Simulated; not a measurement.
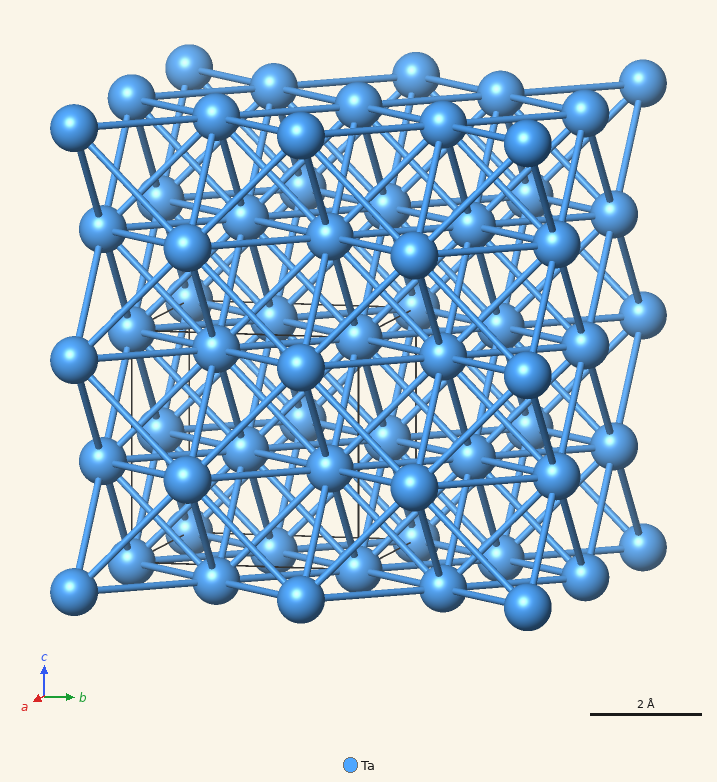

Fig. 1: The input geometry (ball-and-stick view of the cell 4 times as large as that of the calculation, set on its symmetry axes, repeated 2 × 2 × 2, seen slightly off an axis). Near neighbours in the crystal (not all of them lie inside the picture): Ta has 12 Ta at 2.99 Å.

## Run report: Ta, single-point calculation

Ta (Fm-3m, 1 atom in the cell), computed with DFT, PBE, paw_fr, spin-orbit coupling.

The structure derives from an entry of the Crystallography Open Database.

Output
```
Engine: dft, aarch64-unknown-linux-gnu
Pseudopotentials: kind: paw_fr
Pseudopotential: Ta, paw_fr, valence charge 13, recommended cutoff 420 eV (normal), Ta.paw#standard-fr
Functional definition: PBE
  parameter kappa = 0.804
  parameter beta = 0.06672455060314922
  exchange = pbe_x(kappa = kappa, mu = beta*pi^2/3)
  correlation = pbe_c(beta = beta)
non-collinear run that drives no moment, with spin-orbit: no starting moment large enough to seed its density (crystal.atoms[].spin), no starting occupations that ask for one, no magnetisation constraint and no magnetic field, so the semilocal B_xc is pinned to zero
Crystal: 1 atoms, lattice volume = 18.822 Å³
Basis set: ecut = 420 eV, 339 PW (Γ), exchange–correlation on 72×72×72 points (8 copies of the dense FFT grid, shifted against one another)
Bands: 22, of which v1, the nominal top of the filled ones, is band 13 counted from 1 (12 counted from 0)
Symmetry: 48 space group operations + 48 with time reversal
Magnetic group: BNS 225.117 (UNI 1619), of the structure as read, at distance tolerance 2.7e-5 Å
k-points: 104 of 2744
Projection manifold: j_resolved (fully-relativistic pseudo-atomic orbitals)
Non-local potential: Ta, projectors of the file, l = 0: 3, l = 1: 4, l = 2: 4, l = 3: 2
PAW form: soft (Blöchl's): semilocal exchange-correlation on the pseudo side does not see the compensation charge
PAW one-centre angular grid: Ta, 590 points (default); XC on 64 Gauss nodes
Initial density: superposition of atomic densities (chi_scale 0.1, normalization cell)
Initial wavefunctions: pseudopotential atomic-orbital guess
Functional: x = pbe(κ = 0.804, μ = 0.2195149727645171), c = pbe(β = 0.06672455060314922)
SCF iter   1: F=—  HF=-9954.702918 eV  |F-HF|=—  |Δ(HF+E_count)|=         —  Δρ=4.64e-2  dr2=3.73e-1  dr2_m=0.00e0 (ungated)  ethr=3.10e-3  |M|=0.00e0 ∫|m|=0.00e0 μB  |m|>n=0.0e0 m-floor=0.0e0 τ_xc=0.0e0  β_m=0.30  ⟨swp⟩=6.1  Hψ=5757  notcnv=0  defer=8
preconditioner: auto → none  [metal: Δε(μ)=0.010 eV  Ē_g=8.024 eV  σ=0.100 eV  W_gap=0.06  n_scr=0 (ndim 8)  ℏωp=19.1 eV  f_vac=0.000  D(μ)=1.17/eV (n_scr^D=14)]
SCF iter   2: F=—  HF=-9954.614487 eV  |F-HF|=—  |Δ(HF+E_count)|=   8.84e-2  Δρ=2.88e-2  dr2=1.20e-1  dr2_m=0.00e0 (ungated)  ethr=2.87e-3  |M|=0.00e0 ∫|m|=0.00e0 μB  |m|>n=0.0e0 m-floor=0.0e0 τ_xc=0.0e0  β_m=0.50  ⟨swp⟩=2.0  Hψ=1898  notcnv=0  defer=206
SCF iter   3: F=—  HF=-9954.589631 eV  |F-HF|=—  |Δ(HF+E_count)|=   2.49e-2  Δρ=5.38e-3  dr2=2.22e-3  dr2_m=0.00e0 (ungated)  ethr=9.25e-4  |M|=0.00e0 ∫|m|=0.00e0 μB  |m|>n=0.0e0 m-floor=0.0e0 τ_xc=0.0e0  β_m=0.66  ⟨swp⟩=3.4  Hψ=2004  notcnv=0  defer=246
SCF iter   4: F=—  HF=-9954.590274 eV  |F-HF|=—  |Δ(HF+E_count)|=   6.42e-4  Δρ=3.07e-4  dr2=9.56e-6  dr2_m=0.00e0 (ungated)  ethr=1.71e-5  |M|=0.00e0 ∫|m|=0.00e0 μB  |m|>n=0.0e0 m-floor=0.0e0 τ_xc=0.0e0  β_m=0.72  ⟨swp⟩=2.0  Hψ=1578  notcnv=0  defer=246
SCF iter   5: F=—  HF=-9954.590276 eV  |F-HF|=—  |Δ(HF+E_count)|=   2.72e-6  Δρ=5.77e-5  dr2=1.47e-7  dr2_m=0.00e0 (ungated)  ethr=7.36e-8  |M|=0.00e0 ∫|m|=0.00e0 μB  |m|>n=0.0e0 m-floor=0.0e0 τ_xc=0.0e0  β_m=0.84  ⟨swp⟩=2.4  Hψ=1687  notcnv=0  defer=246
SCF iter   6: F=-9954.590277 eV  HF=-9954.590277 eV  |F-HF|=1.27e-11  |Δ(HF+E_count)|=   9.40e-8  Δρ=2.48e-6  dr2=7.46e-10  dr2_m=0.00e0 (ungated)  ethr=7.69e-10  |M|=0.00e0 ∫|m|=0.00e0 μB  |m|>n=0.0e0 m-floor=0.0e0 τ_xc=0.0e0  ⟨swp⟩=9.0  Hψ=5219  notcnv=0
SCF 1 converged in 6 iterations: F = -9954.590277 eV  dr2 = 7.46e-10
  greatest PAW one-centre occupation: 0.999 electrons in one spin orbital (limit 2), on the Ta atom at site 0 (counted from 0), in its partial waves of l = 0
```

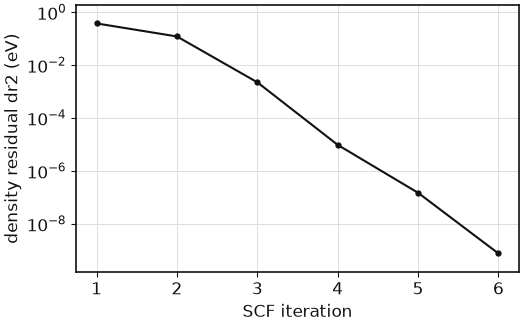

Fig. 2: Convergence of the self-consistent field: density residual dr2 against the SCF iteration. The residual falls at every step.

```
SCF converged after 6 iterations
Magnetization: |M| = 0.0000 μB,  M = (+0.0000, +0.0000, +0.0000) μB
Absolute magnetization: 0.0000 μB (∫|m|)
  site 0: m = (+0.0000, +0.0000, +0.0000) μB, |m| = 0.0000 μB  (R = 1.23 Å)
Free energy (F): -9954.590277 eV
Harris-Foulkes:  -9954.590277 eV  (|F-HF|=1.27e-11)
Internal energy: -9954.584250 eV  (E = F + TS)
E sigma→0 (E₀):  -9954.587263 eV
Entropy (-TS):   -0.006026 eV (-6.026 meV/atom)
Fermi energy:    18.052814 eV
--- Per-component energies (eV) ---
  E_band       = -118.131918
  E_kinetic    = 364.547056
  E_local      = -572.558411  (includes V_loc(G=0)·N_el)
  E_nonlocal   = 10.909406
  E_hartree    = 197.155150
  E_xc         = -217.660936
  E_vxc        = -203.181575  (∫ρ·V_xc dr)
  E_paw        = -8415.802529  (= ΣΔE_a)
  E_vpaw       = -112.159154  (= ΣTr[D̂ρ^β])
  E_aug_tail   = -0.000002  (compensation charges beyond the density's cutoff)
  E_ewald      = -1321.173985
  E_smearing   = -0.006026  (= −TS)
  E_closure    = 0.000000  (closes the sum)
  Σ components = -9954.590277   (vs F -9954.590277, Δ=0.00e0)
--- Forces (eV/Å), atoms counted from 1 ---
  atom   1  Ta     0.00000000    -0.00000000    -0.00000000
  max |Σ_I F_I| component: 1.91e-30 eV/Å
--- Stress (GPa, compression-positive) ---
       -0.203012      -0.000000      -0.000000
       -0.000000      -0.203012       0.000000
       -0.000000       0.000000      -0.203012
  P = ⅓ Tr σ = -0.2030 GPa (-2.030 kbar)
--- Band table (eV; the first three rows and the last of 104) ---
  k-point 0: bands = ["-49.3330", "-49.3330", "-21.9117", "-21.9117", "-12.9613", "-12.9613", "-12.9613", "-12.9613", "10.0001", "10.0001", "18.4007", "18.4007", "18.4007", "18.4007", "18.8132", "18.8132", "21.6034", "21.6034", "21.6034", "21.6034", "30.2296", "30.2296"]
  k-point 1: bands = ["-49.3287", "-49.3287", "-21.9249", "-21.9249", "-13.0086", "-13.0086", "-12.9695", "-12.9695", "10.2027", "10.2027", "18.2915", "18.2915", "18.4823", "18.4823", "18.8556", "18.8556", "21.4889", "21.4889", "21.5288", "21.5288", "30.6505", "30.6505"]
  k-point 2: bands = ["-49.3165", "-49.3165", "-21.9621", "-21.9621", "-13.1386", "-13.1386", "-12.9924", "-12.9924", "10.7771", "10.7771", "17.9186", "17.9186", "18.6591", "18.6591", "19.0760", "19.0760", "21.2614", "21.2614", "21.4206", "21.4206", "31.5788", "31.5788"]
  k-point 103: bands = ["-49.2154", "-49.2154", "-22.2571", "-22.2571", "-13.7783", "-13.7783", "-13.5296", "-13.5296", "15.2007", "15.2007", "16.3601", "16.3601", "17.5172", "17.5172", "20.3081", "20.3081", "24.5867", "24.5867", "27.5305", "27.5305", "27.9296", "27.9296"]
```

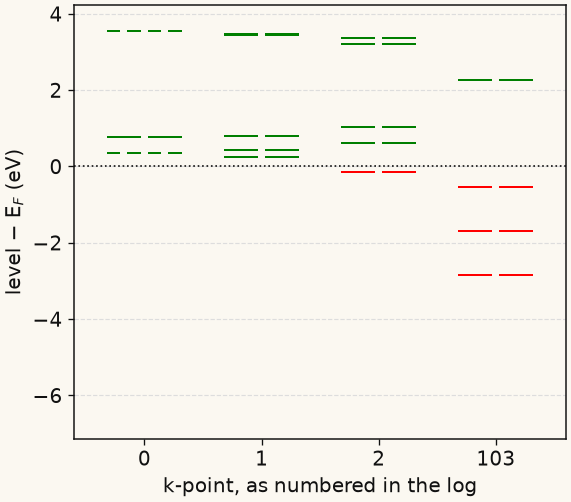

Fig. 3: Kohn–Sham levels near the Fermi level (dotted) at the few k-points that the log prints; levels within 0.02 eV of each other stand side by side. The system is metallic on the full mesh.

This output came from the following input.

Input file
```yaml
crystal:
  lattice:
    - [0.0, 2.1112748535, 2.1112748535]
    - [2.1112748535, 0.0, 2.1112748535]
    - [2.1112748535, 2.1112748535, 0.0]
  atoms:
    - { symbol: Ta, position: [0.0, 0.0, 0.0] }
basis:
  ecutwfc: 420
  ecutrho_ratio: 12
kpoints:
  mp_grid: { grid: [14, 14, 14] }
hamiltonian:
  xc: pbe
  pseudopotentials: { kind: paw_fr }
scf:
  occupations: { method: gaussian, width: 0.1 }
output:
  forces: true
  eigenvalues: true
  stress: true
magnetization:
  noncollinear: true
  spin_orbit: true
```

Run as:
```bash
dft run input.yaml --threads 2 --pin off --max-ram 5120MiB --backend cpu --events-out ev --progress --plain --runs-dir out
```

Summary

| quantity | value |
| --- | --- |
| outcome | converged |
| space group (tolerance 0.01 Å) | Fm-3m (225) |
| electrons treated | 13 |
| free energy | −9954.5903 eV |
| Fermi energy | 18.053 eV |
| gap on the k-point mesh | none (metallic) |
| net moment of the cell | 0.00 μB |
| integrated absolute moment | 0.00 μB |
| pressure | −0.20 GPa |
| largest force (length of the vector) | under 0.001 eV/Å |
| hardware | 2 threads of Arm Neoverse V2, 24 GiB of memory available, shared host |
| wall time | 2.8 s (CPU time 5.4 s) |
| peak memory | 0.43 GiB |

Settings chosen away from the usual ones: basis.ecutrho_ratio set to 12; hamiltonian.pseudopotentials set to {"kind": "paw_fr"}; magnetization set to {"noncollinear": true, "spin_orbit": true}.
